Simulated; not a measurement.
# Angle-resolved view of monolayer ZnBr2, part 4 of 4

How far below the vacuum do the levels of monolayer ZnBr2 lie, and where along the normal do they sit?

DFT, r2SCAN, plane-wave PAW, default files, scalar-relativistic.

So far, ionisation potential, upper face (eV): step 3 (relaxing the atoms) 7.37; step 4 (layer-resolved bands, DOS and potential) 7.36.

## (5) Before relaxation

The unrelaxed cell shows how much of the result comes from relaxation.

Input file input.yaml:

```yaml
crystal:
  lattice:
    - [3.817125473, 0.0, 0.0]
    - [1.416430468, 3.544597524, 0.0]
    - [0.0, 0.0, 17.8991537227]
  atoms:
    - { symbol: Br, position: [0.496203578, 0.496203578, 0.580985776] }
    - { symbol: Zn, position: [0.803720613, 0.803720613, 0.5] }
    - { symbol: Br, position: [0.111237648, 0.111237648, 0.419014224] }
kpoints:
  mp_grid: { grid: [8, 8, 1] }
scf:
  occupations: { method: fermi_dirac, width: 0.02 }
  n_extra_bands: 8
hamiltonian:
  xc: r2scan
  pseudopotentials: { kind: paw }
output:
  forces: true
  write_potential: true
  volumetric_format: []
  efg: { contact_densities: true }
  dos:
    projected: true
    de: 0.05
    e_range: [-30, 12]
    method: { smearing: { sigma: 0.12, scheme: gaussian } }
  eigenstates:
    kpoints:
      - [0.5, 0.0, 0.0]
      - [0.45833333, 0.0, 0.0]
      - [0.41666667, 0.0, 0.0]
      - [0.375, 0.0, 0.0]
      - [0.33333333, 0.0, 0.0]
      - [0.29166667, 0.0, 0.0]
      # [... 40 more points ...]
      - [0.04545455, -0.04545455, 0.0]
      - [0.02272727, -0.02272727, 0.0]
    e_range: [-8.0, 6.0]
    unfold:
      supercell_matrix: [[1, 0, 0], [0, 1, 0], [0, 0, 1]]
      layers:
        axis: 3
        edges: [0.19554, 0.439261, 0.459507, 0.540493, 0.560739, 0.80446]
```

Launch:

```
$ dft run input.yaml --threads 2 --pin off --max-ram 4096MiB --backend cpu --events-out ev --progress --plain --runs-dir out
```

Numbers of over 12 decimals in the logs are rounded to 6 here.

The log of the run:

```text
[...]
Crystal: 3 atoms, lattice volume = 242.179 Å³
Basis set: ecut = 500 eV, 6093 PW (Γ), exchange–correlation on 120×120×540 points (64 copies of the dense FFT grid, shifted against one another)
Bands: 21, of which v1, the nominal top of the filled ones, is band 13 counted from 1 (12 counted from 0)
Symmetry: 4 space group operations
[...]
k-points: 21 of 64
[...]
SCF iter   1: F=—  HF=-8914.163052 eV  |F-HF|=—  |Δ(HF+E_count)|=         —  Δρ=5.98e-3  dr2=4.82e-2  dr2_τ=6.81e-3  ethr=1.77e-3  ⟨swp⟩=8.6  Hψ=3098  notcnv=0
[...]
SCF iter   7: F=-8914.162075 eV  HF=-8914.162075 eV  |F-HF|=7.16e-9  |Δ(HF+E_count)|=   6.63e-7  Δρ=2.74e-6  dr2=2.49e-8  dr2_τ=1.02e-9  ethr=3.85e-10  ⟨swp⟩=18.3  Hψ=4230  notcnv=0
SCF 1 converged in 7 iterations: F = -8914.162075 eV  dr2 = 2.49e-8
[...]
SCF converged after 7 iterations
Free energy (F): -8914.162075 eV
[...]
Internal energy: -8914.162075 eV  (E = F + TS)
E sigma→0 (E₀):  -8914.162075 eV
Fermi energy:    -2.201754 eV
[...]
--- Forces (eV/Å), atoms counted from 1 ---
  atom   1  Br     0.03660372     0.02479107    -0.10117329
  atom   2  Zn     0.00000000    -0.00000000     0.00000000
  atom   3  Br    -0.03660372    -0.02479107     0.10117329
  max |Σ_I F_I| component: 1.39e-17 eV/Å
[...]
atom   1  Br V_zz =   +18.327410   η = 0.5059   by run symmetry: allowed
            electrostatic potential = -4898.318507 V   contact ρ = 293001.962191 e/Å³
  atom   2  Zn V_zz =    -8.695143   η = 0.1508   by run symmetry: allowed
            electrostatic potential = -3932.270244 V   contact ρ = 166439.456864 e/Å³
  atom   3  Br V_zz =   +18.327410   η = 0.5059   by run symmetry: allowed
            electrostatic potential = -4898.318507 V   contact ρ = 293001.962191 e/Å³
--- Band table (eV; the first three rows and the last of 21) ---
  k-point 0: bands = [... 9 lower, -4.6297, -4.4590, -4.4008, -4.2656, -0.1052, 1.6385, 3.0733, 3.3074, ... 4 higher]
  k-point 1: bands = [... 9 lower, -4.9776, -4.6994, -4.4859, -4.2445, 0.2665, 2.1327, 3.0150, 3.5632, ... 4 higher]
  k-point 2: bands = [... 9 lower, -5.6094, -4.9358, -4.5053, -4.2351, 0.5746, 2.5800, 3.5060, 3.9979, ... 4 higher]
  k-point 20: bands = [... 9 lower, -6.1959, -5.5787, -4.8027, -4.5127, -0.2348, 2.2951, 4.2066, 4.3258, ... 4 higher]
```

Elapsed: 21 s, on 2 threads of Arm Neoverse V2, shared host; peak memory 1 GiB; 40 s of CPU time.

This step gave:

- free energy: -8914.1621 eV
- Fermi energy: -2.202 eV
- gap on the k-mesh: 3.968 eV
- share of occupied states in no projected shell: 0.0071 of the occupied states in the window
- ionisation potential, upper face: 7.535 eV
- upper vacuum level less the lowest empty level (Kohn–Sham affinity): 3.567 eV
- ionisation potential, lower face: 7.535 eV

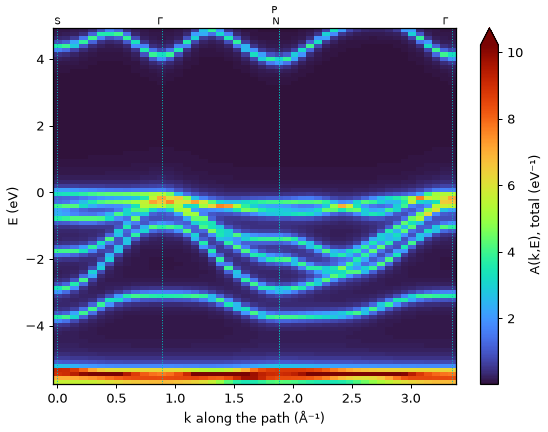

A(k,E), total over k along the path and E. Zero: valence-band maximum.

Peaks of A(k,E) at the labelled points: for each region the eleven nearest the zero at most, each over 6 % of that point's highest, and the highest may be left out; weight and spread sum the levels within three half widths or 0.3 eV, so near peaks share levels. Peaks of the spectral function, the first 40 of 94 rows:

```
point  weight on  E (eV)  A (1/eV)  weight near the peak  rms spread of levels (eV)
    S      total   -5.68     5.952                     3                      0.103
    S      total   -5.38     10.26                     4                      0.086
    S      total   -3.76     4.071                     1                          0
    S      total    -2.9     4.016                     1                          0
    S      total   -1.78      4.06                     1                          0
    S      total   -0.74     4.285                     1                          0
    S      total   -0.44     4.385                     1                          0
    S      total       0      4.17                     1                          0
    S      total    4.36     3.962                     1                          0
    S        top   -5.44     0.146                 0.089                      0.133
    S        top   -3.76     0.921                 0.227                          0
    S        top    -2.9     1.241                 0.311                          0
    S        top   -1.78     1.235                 0.305                          0
    S        top   -0.74     1.423                 0.334                          0
    S        top   -0.44     1.333                 0.301                          0
    S        top       0     1.502                 0.363                          0
    S        top    4.36     0.878                 0.221                          0
    S     middle   -5.38     9.693                 3.773                      0.086
    S     middle   -3.76      1.58                 0.384                          0
    S     middle    -2.9     0.849                 0.206                          0
    S     middle   -1.78     0.933                 0.229                          0
    S     middle   -0.74     0.717                 0.161                          0
    S     middle   -0.44     1.006                 0.236                          0
    S     middle    4.36     1.593                 0.402                          0
    Γ      total   -5.56     8.438                     5                      0.132
    Γ      total    -5.4     9.501                     4                      0.099
    Γ      total    -3.1     3.969                     1                          0
    Γ      total      -1     4.178                     1                          0
    Γ      total   -0.42     5.452                     3                      0.097
    Γ      total   -0.22     8.384                     4                      0.131
    Γ      total     4.1     3.995                     1                          0
    Γ        top    -3.1     0.915                 0.231                          0
    Γ        top      -1     1.302                  0.31                          0
    Γ        top   -0.42     1.888                 1.058                      0.096
    Γ        top   -0.22     2.961                 1.397                      0.129
    Γ        top     4.1     0.902                 0.226                          0
    Γ     middle   -5.56     7.845                 4.689                      0.132
    Γ     middle    -5.4     9.095                 3.794                        0.1
    Γ     middle    -3.1     1.659                 0.416                          0
    Γ     middle      -1     0.827                 0.199                          0
```

From the valence-band maximum. The planar mean, electrostatic potential by z:

```
z (Å)  planar mean, electrostatic potential (eV)
    0                                       7.53
    1                                       7.53
    2                                       7.53
    3                                       7.53
    4                                       7.53
    5                                       7.52
    6                                       7.20
    7                                     -0.775
    8                                      -3.00
    9                                      -2.80
   10                                      -4.04
   11                                       1.04
   12                                       7.29
   13                                       7.53
   14                                       7.53
   15                                       7.53
   16                                       7.53
   17                                       7.53
```

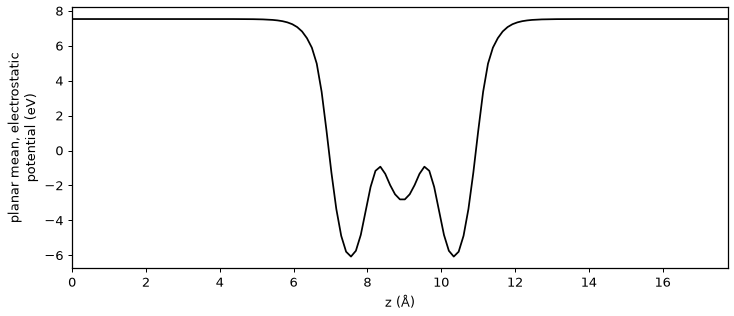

Planar mean, electrostatic potential, plotted against z.

Levels are drawn here with a half width of 0.08 eV, so heights of A(k,E) don't compare between steps with other widths.

Side by side:

```
                                                                quantity  this run  base run  difference
                                   ionisation potential, upper face (eV)    7.5348    7.3556       0.179
upper vacuum level less the lowest empty level (Kohn–Sham affinity) (eV)     3.567    3.2918       0.275
                                                  gap on the k-mesh (eV)    3.9678    4.0637     -0.0959
```

One result that differs is the upper vacuum level less the lowest empty level (Kohn–Sham affinity), 3.57 eV against 3.29 eV.

## (6) Results

| Property | Result |
| --- | --- |
| ionisation potential | 7.36 eV |
| electron affinity (Kohn–Sham) | 3.29 eV |

The valence top of monolayer ZnBr2 lies 7.36 eV below the vacuum and the lowest empty level 3.29 eV. The gap on the path is indirect, from a point between S and Γ to N. The scalar-relativistic gap is 0.30 eV wider than in the crystal as given, the usual direction, since the bands that disperse along the stacking narrow in few sheets; relaxation of the sheet may add to it. At 1486.7 eV the valence spectrum has its highest listed peaks within 13 eV at 0.5 eV (Br 4p), 1.7 eV (Br 4p) and 5.5 eV (Zn 3d). The shell named is the one with most of the intensity, cross sections included, not always the one with most states there. In the main run, from 1486.7 eV towards hard X-rays the Br 4s share grows by 34 points, as its cross section falls more slowly with photon energy than those of the shells it gains on. With the starting cell and positions, the ionisation potential moves from 7.36 to 7.53 eV. The structure comes from a computed Materials Project entry, not from a measurement. Semilocal functionals put filled localised shells such as Zn 3d too near the top of the filled states. The affinity uses the Kohn–Sham gap, which is too small, so the true affinity is lower and the true ionisation potential usually higher.

[Logs are printed without paths, hosts, clocks, repeated set-up lines and the standing remarks that a program may print on its own settings, such as how far it seeks lower states.]

[Hosts, paths, dates, database ids (printed as entryN), source tags and the programs' standing remarks are cut or masked in the printed files.]

[Maps of the electrostatic potential energy from the program leave out the sawtooth potential of an applied field or a dipole correction, so their vacuum need not be flat; work functions include it.]
